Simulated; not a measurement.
# MoS2: convergence and level of theory in optics, part 2 of 2

Aim: to see which settings the spectrum of MoS2 depends on, and what each costs. The cell comes from an older database entry, whose edges can differ from later determinations, mostly by under a per cent.

DFT, PBE, plane-wave PAW, default files, scalar-relativistic, independent-particle optical response without local fields.

So far. Step 4 (Hybrid HSE06): Against “base functional on a coarse mesh, 7×7×2”: ε∞ goes from 13.7 to 10.8 and the least direct gap goes from 2.05 to 2.57 eV, at 271 times that run's time. Step 5 (Functional LDA): ε∞ goes from 14.1 to 14.4, the least direct gap stays at 1.65 eV, the onset stays at 1.65 eV and the main peak goes from 2.86 to 2.80 eV, at about the same cost.

The database entry behind the starting cell differs from later determinations by our own check (about 0.3 % long), so it need not match the best structure at ambient conditions.

In doubt: masses and optical values from hybrid runs of this build are listed as unsure, which bears on optical spectra.

**6. Functional r2SCAN (continued)**

Level of this step: DFT, r2SCAN, plane-wave PAW, default files, scalar-relativistic, independent-particle optical response without local fields.

The Im ε, E ∥ x or y has structure finer than the step of the table below, so its rows give means over 1 eV, whole bins alone (the curve runs from 0 to 20 eV). Peaks (eV: height): base run 2.9: 29.2, 4.3: 17.4, 10.3: 6.04; functional r2SCAN 3.0: 27.8, 4.6: 16.0, 10.9: 5.96.

The runs together, line E ∥ x or y. The Im ε, E ∥ x or y by photon energy; means over each step:

```csv
photon energy (eV),base run,functional r2SCAN
1,0.0105,6.1e-4
2,9.85,6.35
3,23.7,23.8
4,15.3,13.0
5,12.2,12.9
6,8.01,9.27
7,4.92,5.08
8,2.68,3.64
9,2.74,1.61
10,5.09,3.28
11,5.21,5.46
12,3.65,4.67
13,2.78,3.25
14,2.43,2.62
15,1.73,2.23
16,1.14,1.59
17,0.829,1.04
18,0.562,0.785
19,0.397,0.523
```

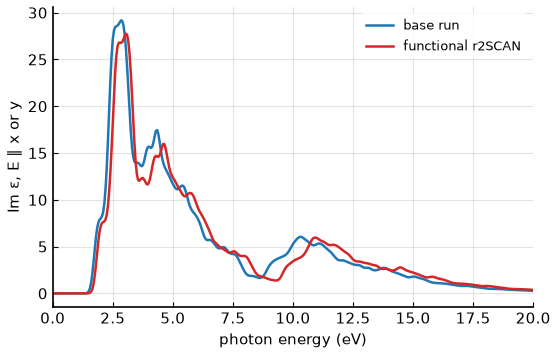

Im ε, E ∥ x or y against photon energy.

ε∞ goes from 14.1 to 13.1, the least direct gap goes from 1.65 to 1.76 eV, the onset goes from 1.65 to 1.76 eV and the main peak goes from 2.86 to 3.05 eV, at 1.3 times the base run's time.

**7. Static response with local fields, r2SCAN**

A static field by perturbation theory: the induced potential is included, and the Born charges come with it.

This step: DFT, r2SCAN, plane-wave PAW, default files, scalar-relativistic, static field response by perturbation theory with local fields.

The input, input.yaml:

```yaml
crystal:
  lattice:
    - [3.169, 0.0, 0.0]
    - [-1.5845, 2.7444345046, 0.0]
    - [0.0, 0.0, 12.324]
  atoms:
    - { symbol: Mo, position: [0.6666666667, 0.3333333333, 0.75] }
    - { symbol: Mo, position: [0.3333333333, 0.6666666667, 0.25] }
    - { symbol: S, position: [0.6666666667, 0.3333333333, 0.377] }
    - { symbol: S, position: [0.3333333333, 0.6666666667, 0.877] }
    - { symbol: S, position: [0.6666666667, 0.3333333333, 0.123] }
    - { symbol: S, position: [0.3333333333, 0.6666666667, 0.623] }
kpoints:
  mp_grid: { grid: [8, 8, 2] }
scf:
  occupations: { method: fixed }
hamiltonian:
  xc: r2scan
  pseudopotentials: { kind: paw }
dielectric: {}
```

The run is started by

```
dft run input.yaml --threads 4 --pin off --max-ram 8192MiB --backend cpu --events-out ev --progress --plain --runs-dir out
```

Numbers of over 12 decimals in the logs are rounded to 6 here.

Output:

```text
[...]
Crystal: 6 atoms, lattice volume = 107.183 Å³
Basis set: ecut = 500 eV, 2739 PW (Γ), exchange–correlation on 96×96×360 points (64 copies of the dense FFT grid, shifted against one another)
Bands: 32, of which v1, the nominal top of the filled ones, is band 26 counted from 1 (25 counted from 0)
[...]
k-points: 42 of 128 (irreducible under 2 space group operations, time reversal used)
[...]
SCF 1 converged in 9 iterations: F = -13564.282006 eV  dr2 = 2.78e-11
[...]
DFPT response loops at Γ: preconditioner auto → Resta (q_TF=auto, 2.418 Å⁻¹)  ε∞=7.4 (no band partly filled); β = 1.00, the filter's whole step (`scf.mixing.beta` (0.50) is not read by the response loops at its default; to damp them type it under 1.00, their step now; it binds the ground state too); Broyden in place of MSR1
[...]
Bands: 27, of which v1, the nominal top of the filled ones, is band 26 counted from 1 (25 counted from 0)
k-points: 20 of 128 (irreducible under 8 space group operations)
[...]
SCF 1 converged in 5 iterations: F = -13564.194638 eV  dr2 = 1.81e-9
[...]
SCF converged after 9 iterations
Free energy (F): -13564.282006 eV
[...]
Fermi energy:    10.794087 eV
[...]
ε∞ (high-frequency dielectric tensor):
[...]
solved inside a basis spanned on kpoints, on 8×8×2 k-points, its susceptibility summed on 14×14×4: ε∞ is read to err by 8.7e-2, Z* by 2.2e-2 e (field_mesh: kpoints solves on kpoints); Z* is corrected for what the basis lacks
```

Elapsed: 71 s, on 4 threads of Arm Neoverse V2, shared host; peak memory 1.6 GiB; 4.6 min of CPU time.

Read-outs, printed or worked out from the files:

```
electronic dielectric constant ε∞, mean over x, y and z (by symmetry where fewer were run) : 11.94
```

ε∞ with local fields:

```
14.86  0.00  0.00
 0.00 14.86  0.00
 0.00  0.00  6.11
```

Diagonal elements. Born, by row:

| atom | Z*xx (e) | Z*yy (e) | Z*zz (e) |
| --- | --- | --- | --- |
| Mo1 | -0.868 | -0.868 | -0.526 |
| Mo2 | -0.868 | -0.868 | -0.526 |
| S3 | 0.434 | 0.434 | 0.263 |
| S4 | 0.434 | 0.434 | 0.263 |
| S5 | 0.434 | 0.434 | 0.263 |
| S6 | 0.434 | 0.434 | 0.263 |

The principal values of the ε∞ with local fields are 6.11, 14.86 and 14.86.

**8. The ladder**

Missteps, static runs and runs along another axis are left out of this table.

Times are for 4 threads of Arm Neoverse V2, shared host. The runs compared:

| no. | run | electronic dielectric constant ε∞, mean over x, y and z (by symmetry where fewer were run) | least direct gap on the mesh (eV) | time | memory (GiB) |
| --- | --- | --- | --- | --- | --- |
| 1 | spectrum | 14.10 | 1.654 | 55 s | 1.2 |
| 2 | base functional on a coarse mesh, 7×7×2 (k not converged) | 13.72 | 2.047 | 2.3 s | 0.39 |
| 3 | hybrid HSE06 (k not converged) | 10.83 | 2.574 | 11 min | 1.5 |
| 4 | functional LDA | 14.42 | 1.649 | 55 s | 1.2 |
| 5 | functional r2SCAN | 13.07 | 1.762 | 70 s | 1.5 |

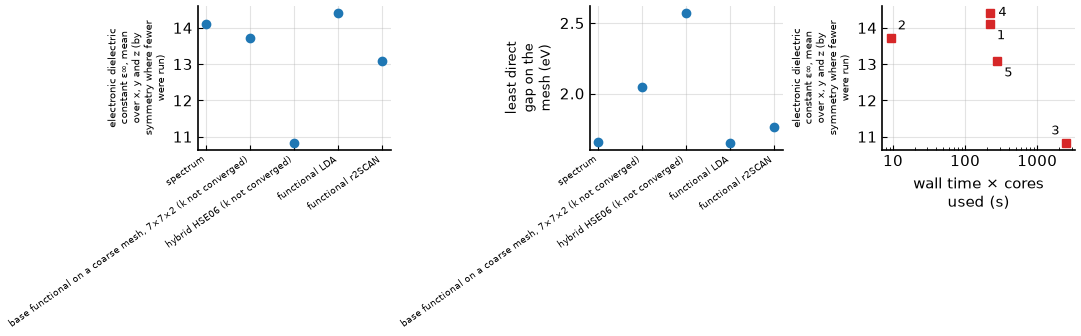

The series as plots; the last panel sets the first result against cost, with the runs numbered as in the table.

**9. Summary of results**

```json
{
  "electronic dielectric constant ε∞, mean over x, y and z (by symmetry where fewer were run) (independent particles)": "14.1",
  "absorption onset, first axis (α over 10⁴ cm⁻¹, or the direct gap if that lies higher)": "1.65 eV",
  "main peak of Im epsilon, first axis": "2.86 eV",
  "photocurrent from vertical transitions in a film 500 nm thick on a perfect mirror (two passes), AM1.5G, no front reflection, all carriers collected": "23.9 mA/cm²",
  "electronic dielectric constant ε∞, mean over x, y and z (by symmetry where fewer were run) (static response with local fields, r2SCAN)": "11.9"
}
```

ε∞ moves most in “hybrid HSE06, against base functional on a coarse mesh, 7×7×2” (-21 %), “functional r2SCAN” (-7 %) and “functional LDA” (+2 %). Lines 0.15 eV wide carry a tail of absorption under the direct gap, past the threshold already at 1.56 eV. Across the runs of step 8 the electronic dielectric constant ε∞, mean over x, y and z (by symmetry where fewer were run) runs from 10.8 (hybrid HSE06 (k not converged)) to 14.4 (functional LDA), while the wall time spans a factor of 271. In the base spectrum excitons and phonon-assisted transitions are missing, and so are local fields; PBE gaps are as a rule too small, which pulls the onset down and ε∞ up. In the base run ε includes the program's bounded estimate of what the bands above those summed add.

[Logs are printed without paths, hosts, clocks, repeated set-up lines and the standing remarks that a program may print on its own settings, such as how far it seeks lower states.]

[Hosts, paths, dates, database ids (printed as entryN), source tags and the programs' standing remarks are cut or masked in the printed files.]
